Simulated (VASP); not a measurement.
# ZrO2 (Cubic zirconia) with and without spin-orbit coupling, part 2 of 4

What does spin-orbit coupling change in ZrO2 (Cubic zirconia), and what does it cost? All runs use r2SCAN. The start is a cell from a database of measured crystal structures.

VASP 6.6.1, plane waves and PAW; the level of theory is named at each step.

So far. Step 3 (Band structure (r2SCAN)): The path lowers the gap by 0.09 eV against the mesh alone, so a band edge lies off the mesh. Step 3 (Band structure (r2SCAN)): On this path the gap is indirect, 3.91 eV, with the valence top at X and the conduction bottom at Γ. The least direct gap is 4.32 eV.

The database entry behind the starting cell differs from later determinations by our own check (about 0.5 % short), so it need not match the best structure at ambient conditions.

### Step 4. Band structure (r2SCAN + SOC)

This step: r2SCAN, spin-orbit coupling; plane waves and PAW (Zr_sv, O) (VASP 6.6.1).

Levels along the symmetry lines show where the bands peak and cross; KPOINTS_OPT computes them in the converged potential. Spin-orbit coupling needs spinors and the noncollinear program, where each band holds one electron.

INCAR

```
SYSTEM = ZrO2
PREC = Accurate
ENCUT = 520
EDIFF = 1E-06
NELM = 100
ISMEAR = -1
SIGMA = 0.05
LREAL = .FALSE.
ALGO = Normal
METAGGA = R2SCAN
LASPH = .TRUE.
LNONCOLLINEAR = .TRUE.
MAGMOM = 0 0 0 0 0 0 0 0 0
NBANDS = 36
GGA_COMPAT = .FALSE.
LSORBIT = .TRUE.
LMAXMIX = 4
LORBIT = 11
LWAVE = .FALSE.
LCHARG = .FALSE.
KPAR = 4
```

POSCAR

```
ZrO2
1.0
    0.0000000000      2.5350000000      2.5350000000
    2.5350000000      0.0000000000      2.5350000000
    2.5350000000      2.5350000000      0.0000000000
Zr O
1 2
Direct
    0.0000000000      0.0000000000      0.0000000000
    0.2500000000      0.2500000000      0.2500000000
    0.7500000000      0.7500000000      0.7500000000
```

KPOINTS

```
Automatic mesh
0
Gamma
7 7 7
0 0 0
```

KPOINTS_OPT

```
Line mode
16
Line-mode
Reciprocal
  0.00000000   0.00000000   0.00000000 GAMMA
  0.50000000   0.00000000   0.50000000 X

  0.50000000   0.00000000   0.50000000 X
  0.50000000   0.25000000   0.75000000 W

  0.50000000   0.25000000   0.75000000 W
  0.37500000   0.37500000   0.75000000 K

  0.37500000   0.37500000   0.75000000 K
  0.00000000   0.00000000   0.00000000 GAMMA

  0.00000000   0.00000000   0.00000000 GAMMA
  0.50000000   0.50000000   0.50000000 L

  0.50000000   0.50000000   0.50000000 L
  0.62500000   0.25000000   0.62500000 U

  0.62500000   0.25000000   0.62500000 U
  0.50000000   0.25000000   0.75000000 W

  0.50000000   0.25000000   0.75000000 W
  0.50000000   0.50000000   0.50000000 L

  0.50000000   0.50000000   0.50000000 L
  0.37500000   0.37500000   0.75000000 K

  0.62500000   0.25000000   0.62500000 U
  0.50000000   0.00000000   0.50000000 X
```

PAW data sets: Zr_sv and O (PBE family, release 64).

The run is started by

```
> mpirun -np 4 vasp_ncl
```

What it wrote:

```text
[... set-up lines as in an earlier step ...]
 entering main loop
       N       E                     dE             d eps       ncg     rms          rms(c)
DAV:   1     0.186538057437E+03    0.18654E+03   -0.13710E+04  1440   0.140E+03
DAV:   2    -0.464039363496E+02   -0.23294E+03   -0.22041E+03  1756   0.397E+02
DAV:   3    -0.611777533590E+02   -0.14774E+02   -0.14656E+02  2140   0.899E+01
DAV:   4    -0.619093593552E+02   -0.73161E+00   -0.72950E+00  2120   0.148E+01
DAV:   5    -0.619215249006E+02   -0.12166E-01   -0.12165E-01  1796   0.183E+00    0.263E+01
DAV:   6    -0.456955845024E+02    0.16226E+02   -0.11261E+01  1704   0.392E+01    0.692E+00
DAV:   7    -0.458917493094E+02   -0.19616E+00   -0.14460E+00  1648   0.102E+01    0.502E+00
DAV:   8    -0.459096627677E+02   -0.17913E-01   -0.20292E-01  1728   0.390E+00    0.245E+00
DAV:   9    -0.459143157327E+02   -0.46530E-02   -0.41171E-02  1576   0.225E+00    0.641E-01
DAV:  10    -0.459156485912E+02   -0.13329E-02   -0.10991E-02  1516   0.133E+00    0.760E-01
DAV:  11    -0.459141911354E+02    0.14575E-02   -0.24729E-03  1556   0.599E-01    0.173E-01
DAV:  12    -0.459142314244E+02   -0.40289E-04   -0.73302E-04  1800   0.230E-01    0.475E-02
DAV:  13    -0.459142166173E+02    0.14807E-04   -0.53724E-05  1812   0.654E-02    0.348E-02
DAV:  14    -0.459142004214E+02    0.16196E-04   -0.31171E-05  1496   0.448E-02    0.536E-03
DAV:  15    -0.459141996577E+02    0.76371E-06   -0.35146E-06  1608   0.139E-02
   1 F= -.45914200E+02 E0= -.45914200E+02  d E =-.172361E-10  mag=     0.0000     0.0000    -0.0000
 Start KPOINTS_OPT (optional k-point list driver)
k-point batch [1-20\160]
       N       E                     dE             ncg
DAV:   1     0.952140647922E+03   -0.91446E+04     1440
DAV:   2    -0.360096542539E+04   -0.45531E+04     1652
DAV:   3    -0.389280090590E+04   -0.29184E+03     2100
DAV:   4    -0.390741885187E+04   -0.14618E+02     1976
DAV:   5    -0.390774033709E+04   -0.32149E+00     1828
DAV:   6    -0.390774487894E+04   -0.45418E-02     1952
DAV:   7    -0.390774491693E+04   -0.37996E-04     1832
DAV:   8    -0.390774491750E+04   -0.57049E-06     1304
[...]
k-point batch [141-160\160]
       N       E                     dE             ncg
DAV:   1     0.922256770981E+03   -0.17827E+05     1440
DAV:   2    -0.357943451586E+04   -0.45017E+04     1732
DAV:   3    -0.386090895489E+04   -0.28147E+03     2044
DAV:   4    -0.387275576847E+04   -0.11847E+02     2044
DAV:   5    -0.387309340691E+04   -0.33764E+00     1820
DAV:   6    -0.387309733269E+04   -0.39258E-02     1900
DAV:   7    -0.387309737738E+04   -0.44691E-04     1920
DAV:   8    -0.387309737782E+04   -0.43718E-06     1180
```

It took 8.1 min on 4 MPI ranks of AMD EPYC 7R43, shared host; peak memory 1.1 GiB.

Parts of OUTCAR (step 4):

```text
The static configuration has the point symmetry O_h .

 Found     20 irreducible k-points:

   k-points           NKPTS =     20   k-points in BZ     NKDIM =     20   number of bands    NBANDS=     36

   NELECT =      24.0000    total number of electrons

 E-fermi :   8.0700

 k-point     1 :       0.0000    0.0000    0.0000
  band No.  band energies     occupation
    ...
     20       6.4468      1.00000
     21       6.5191      1.00000
     22       6.5191      1.00000
     23       6.5191      1.00000
     24       6.5191      1.00000
     25      10.9534      0.00000
     26      10.9534      0.00000
     27      10.9534      0.00000
     28      10.9534      0.00000
     29      14.3155      0.00000
    ...

 k-point     2 :       0.1429    0.0000    0.0000
  band No.  band energies     occupation
    ...
     20       6.0240      1.00000
     21       6.1397      1.00000
     22       6.1397      1.00000
     23       6.1802      1.00000
     24       6.1802      1.00000
     25      11.2916      0.00000
     26      11.2916      0.00000
     27      11.3064      0.00000
     28      11.3064      0.00000
     29      14.8408      0.00000
    ...

  Total        0.6922078      0.6922078      0.6922078     -0.0000000      0.0000000      0.0000000
  in kB       34.0395019     34.0395019     34.0395019     -0.0000000      0.0000000      0.0000000
  external PRESSURE =      34.0395019 kB  Pullay stress =       0.0000000 kB

 POSITION                                       TOTAL-FORCE (eV/Angst)
 -----------------------------------------------------------------------------------
      0.00000      0.00000      0.00000         0.000000     -0.000000     -0.000000
      1.26750      1.26750      1.26750         0.000000      0.000000      0.000000
      3.80250      3.80250      3.80250        -0.000000     -0.000000     -0.000000
 -----------------------------------------------------------------------------------
    total drift:                                0.000000      0.000000      0.000000

  FREE ENERGIE OF THE ION-ELECTRON SYSTEM (eV)
  ---------------------------------------------------
  free  energy   TOTEN  =       -45.9141996577 eV

  energy  without entropy=      -45.9141996577  energy(sigma->0) =      -45.91419966

 Spin-Orbit-Coupling matrix elements
 Ion:    1  E_soc:     -0.1259829
 Ion:    2  E_soc:     -0.0002586
 Ion:    3  E_soc:     -0.0002586

 total charge
# of ion       s       p       d       tot
------------------------------------------
    1        2.163   6.055   1.251   9.470
    2        1.570   3.577   0.000   5.147
    3        1.570   3.577   0.000   5.147
--------------------------------------------------
tot          5.304  13.209   1.251  19.764

 magnetization (x)
# of ion       s       p       d       tot
------------------------------------------
    1       -0.000   0.000  -0.000  -0.000
    2        0.000   0.000   0.000   0.000
    3       -0.000   0.000   0.000   0.000
--------------------------------------------------
tot         -0.000   0.000  -0.000   0.000

 magnetization (y)
# of ion       s       p       d       tot
------------------------------------------
    1        0.000  -0.000   0.000  -0.000
    2       -0.000   0.000   0.000  -0.000
    3        0.000   0.000   0.000   0.000
--------------------------------------------------
tot         -0.000  -0.000   0.000  -0.000

 magnetization (z)
# of ion       s       p       d       tot
------------------------------------------
    1        0.000   0.000   0.000   0.000
    2        0.000  -0.000   0.000  -0.000
    3        0.000  -0.000   0.000  -0.000
--------------------------------------------------
tot          0.000  -0.000   0.000  -0.000

[... 7 parts as in an earlier step ...]

[... 5 further parts left out ...]
```

This step gave:

| Property | Result |
| --- | --- |
| SCF cycles | 15 |
| bands | 36 |
| free energy (TOTEN) | -45.91 eV |
| Fermi energy | 8.07 eV |
| pressure | 3.404 GPa |
| least gap on mesh and path | 3.905 eV |
| least direct gap on mesh and path | 4.318 eV |

On-site spin-orbit energy by atom:

```csv
atom,on-site spin-orbit energy (eV)
Zr1,-0.126
O2,0.000
O3,0.000
```

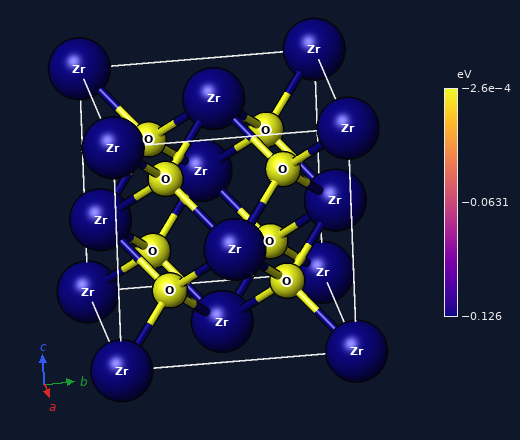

Atoms coloured by on-site spin-orbit energy. Some periodic images of atoms are drawn too.

Electronic bands along the path, in eV, zero at the valence-band top; v1 is the highest filled band, c1 the lowest empty one:

```csv
point,v4,v3,v2,v1,c1,c2,c3,c4
Γ,-0.53,-0.53,-0.53,-0.53,3.91,3.91,3.91,3.91
X,-1.52,-1.52,0.00,0.00,4.32,4.32,5.31,5.31
W,-1.39,-1.39,-0.22,-0.22,4.96,4.96,5.15,5.15
K,-1.23,-1.23,-0.35,-0.35,4.54,4.54,5.31,5.31
Γ,-0.53,-0.53,-0.53,-0.53,3.91,3.91,3.91,3.91
L,-1.73,-1.73,-1.64,-1.64,4.50,4.50,4.56,4.56
U,-1.23,-1.23,-0.35,-0.35,4.54,4.54,5.31,5.31
W,-1.39,-1.39,-0.22,-0.22,4.96,4.96,5.15,5.15
L,-1.73,-1.73,-1.64,-1.64,4.50,4.50,4.56,4.56
K,-1.23,-1.23,-0.35,-0.35,4.54,4.54,5.31,5.31
jump to U,-1.23,-1.23,-0.35,-0.35,4.54,4.54,5.31,5.31
X,-1.52,-1.52,0.00,0.00,4.32,4.32,5.31,5.31
```

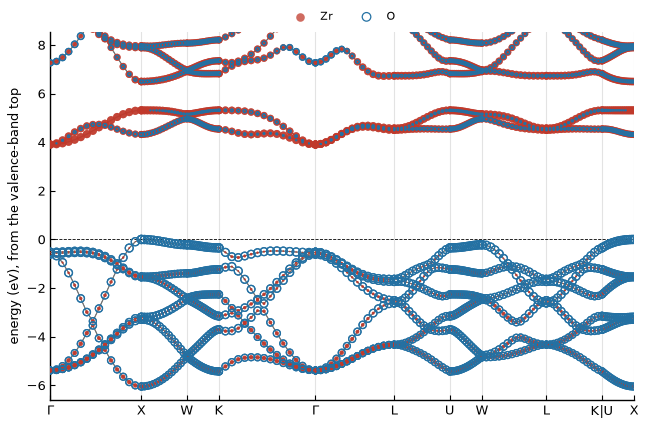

Electronic bands along the path; dots are coloured as in the legend, and their area grows with the weight.

The gap is 3.91 eV, indirect, from X to Γ. Spin-orbit coupling moves it by -0.00 eV. The run took 4.2 times the core time, with 36 spinor bands against 25. The valence top at Γ, threefold or sixfold with spin, splits into a fourfold and a twofold level, 0.07 eV apart.

### Step 5. Total and projected DOS (r2SCAN)

This step: r2SCAN; plane waves and PAW (Zr_sv, O) (VASP 6.6.1).

Here the states are counted by energy and projected on the atoms.

INCAR

```
SYSTEM = ZrO2
PREC = Accurate
ENCUT = 520
EDIFF = 1E-06
NELM = 100
ISMEAR = -5
SIGMA = 0.05
LREAL = .FALSE.
ALGO = Normal
METAGGA = R2SCAN
LASPH = .TRUE.
NBANDS = 25
LORBIT = 11
LWAVE = .FALSE.
LCHARG = .FALSE.
KPAR = 4
NEDOS = 2001
```

POSCAR is that of step 4.

KPOINTS is that of step 4.

The run is started by

```
> mpirun -np 4 vasp_std
```

What it wrote:

```text
[... set-up lines as in an earlier step ...]
 entering main loop
       N       E                     dE             d eps       ncg     rms          rms(c)
DAV:   1     0.149448822310E+03    0.14945E+03   -0.13901E+04  1000   0.101E+03
DAV:   2    -0.537241790667E+02   -0.20317E+03   -0.19605E+03  1225   0.296E+02
DAV:   3    -0.617241549369E+02   -0.80000E+01   -0.78970E+01  1456   0.528E+01
DAV:   4    -0.618536427712E+02   -0.12949E+00   -0.12935E+00  1135   0.614E+00
[... 1 cycle as in an earlier step ...]
DAV:   6    -0.456434114843E+02    0.16212E+02   -0.10614E+01  1241   0.279E+01    0.713E+00
[... 1 cycle as in an earlier step ...]
DAV:   8    -0.458642836970E+02   -0.31478E-01   -0.31451E-01  1086   0.368E+00    0.195E+00
[... 1 cycle as in an earlier step ...]
DAV:  10    -0.458504490072E+02    0.76523E-03   -0.74180E-03  1144   0.717E-01    0.385E-01
DAV:  11    -0.458509158916E+02   -0.46688E-03   -0.10433E-03  1138   0.265E-01    0.321E-02
DAV:  12    -0.458509138899E+02    0.20017E-05   -0.37038E-05  1217   0.427E-02    0.649E-02
DAV:  13    -0.458509145274E+02   -0.63755E-06   -0.26802E-05  1046   0.466E-02    0.229E-03
DAV:  14    -0.458509148238E+02   -0.29639E-06   -0.13412E-06  1120   0.862E-03
   1 F= -.45850915E+02 E0= -.45850915E+02  d E =0.000000E+00
```

Wall time 32 s (4 MPI ranks); peak memory 0.52 GiB; 2 min of CPU time.

Parts of OUTCAR (step 5):

```text
   NELECT =      24.0000    total number of electrons

 E-fermi :   6.9806

  Total        0.6945762      0.6945762      0.6945762     -0.0000000      0.0000000     -0.0000000
  in kB       34.1559676     34.1559676     34.1559676     -0.0000000      0.0000000     -0.0000000
  external PRESSURE =      34.1559676 kB  Pullay stress =       0.0000000 kB

 POSITION                                       TOTAL-FORCE (eV/Angst)
 -----------------------------------------------------------------------------------
      0.00000      0.00000      0.00000        -0.000000     -0.000000     -0.000000
      1.26750      1.26750      1.26750        -0.000000     -0.000000      0.000000
      3.80250      3.80250      3.80250         0.000000      0.000000     -0.000000
 -----------------------------------------------------------------------------------
    total drift:                                0.000000      0.000000      0.000000

  FREE ENERGIE OF THE ION-ELECTRON SYSTEM (eV)
  ---------------------------------------------------
  free  energy   TOTEN  =       -45.8509148238 eV

  energy  without entropy=      -45.8509148238  energy(sigma->0) =      -45.85091482

[... 16 parts as in an earlier step ...]

[... 2 further parts left out ...]
```

Numbers from this step:

```yaml
scf_cycles: 14
bands: 25
free_energy_toten: -45.85 eV
fermi_energy: 6.981 eV
pressure: 3.416 GPa
valence_top_at_k: -0.4286, 0.4286, 0
least_direct_gap_at_k: 0, 0, 0
gap_on_the_k_mesh: 4.000 eV
```

The density of states has structure finer than the step of the table below, so its rows give means over 1 eV, whole bins alone (the curve runs from -12.0 to 11.9 eV). Peaks (eV: height): total -4.7: 4.93, -1.2: 7.30, 4.7: 9.05, 7.0: 4.56; O p -4.7: 2.38, -4.1: 2.09, -1.2: 4.89, -0.6: 2.70; Zr d 4.7: 5.86, 5.2: 2.98, 7.0: 3.40, 8.3: 1.89; Zr p -4.7: 0.0971, -4.0: 0.059, -3.2: 0.0598, -1.2: 0.113; Zr s -4.0: 0.112, -3.2: 0.0847, 4.7: 0.120, 7.9: 0.0421.

States under -12.0 eV and over 11.9 eV are left out. Density of states against energy, zero at the valence-band top; means over each step; values in states/eV/cell:

```csv
energy (eV),total,O p,Zr d,Zr p,Zr s,O s
-7,0,0,0,0,0,0
-6,0.0724,0.0319,0.00683,5.1e-4,0.00426,1.7e-4
-5,2.06,0.981,0.325,0.0355,0.0272,0.00263
-4,2.33,1.24,0.288,0.0370,0.0502,0.0100
-3,1.71,0.979,0.143,0.0337,0.0362,0.0147
-2,2.12,1.33,0.162,0.0368,0.0177,0.0188
-1,3.32,2.29,0.213,0.0548,0.00912,0.00875
0,0.368,0.274,0.0111,0.00171,1.9e-4,0.00122
1,0,0,0,0,0,0
2,0,0,0,0,0,0
3,0,0,0,0,0,0
4,0.275,0.0133,0.205,3.2e-4,8.8e-4,2.8e-4
5,3.72,0.324,2.66,0.0130,0.0258,0.00483
6,0,0,0,0,0,0
7,1.69,0.0852,1.21,0.0112,0.00132,0.110
8,2.31,0.339,1.48,0.0147,0.0119,0.0719
9,1.82,0.399,1.22,0.00515,0.00193,0.0138
10,0.607,0.139,0.247,0.00519,0.0139,0.0156
11,0.706,0.142,0.130,0.0120,0.0116,0.0163
```

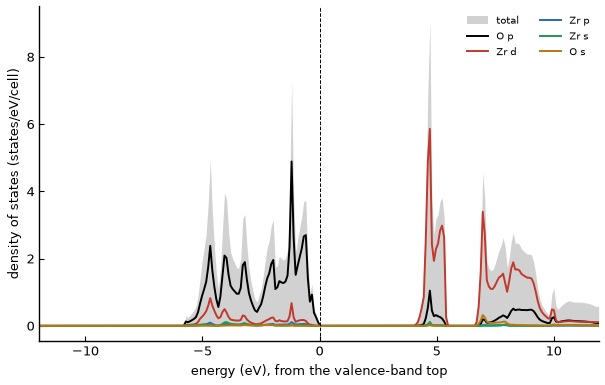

Density of states against energy.

The gap on this mesh is 4.00 eV, over the 3.91 eV of the band run, since this mesh misses a band edge. In the top eV of the valence band the largest shares in the PAW spheres are O p 72 %; in the lowest eV of the conduction band, Zr d 69 % and O p 9 %. The rest lies in smaller channels or between the spheres.

[end of part 2 of 4]

[Lines on the potential files, build, host, timing and source positions are cut from VASP's logs without a mark.]

[Logs are printed without paths, hosts, clocks, repeated set-up lines and the standing remarks that a program may print on its own settings, such as how far it seeks lower states.]

[Hosts, paths, dates, database ids (printed as entryN), source tags and the programs' standing remarks are cut or masked in the printed files.]

[A measured line is paired with the nearest computed mode of its activity, which favours agreement.]

[In band tables of VASP the shares of atoms and orbitals are scaled to a sum of 1 inside the atoms' spheres.]
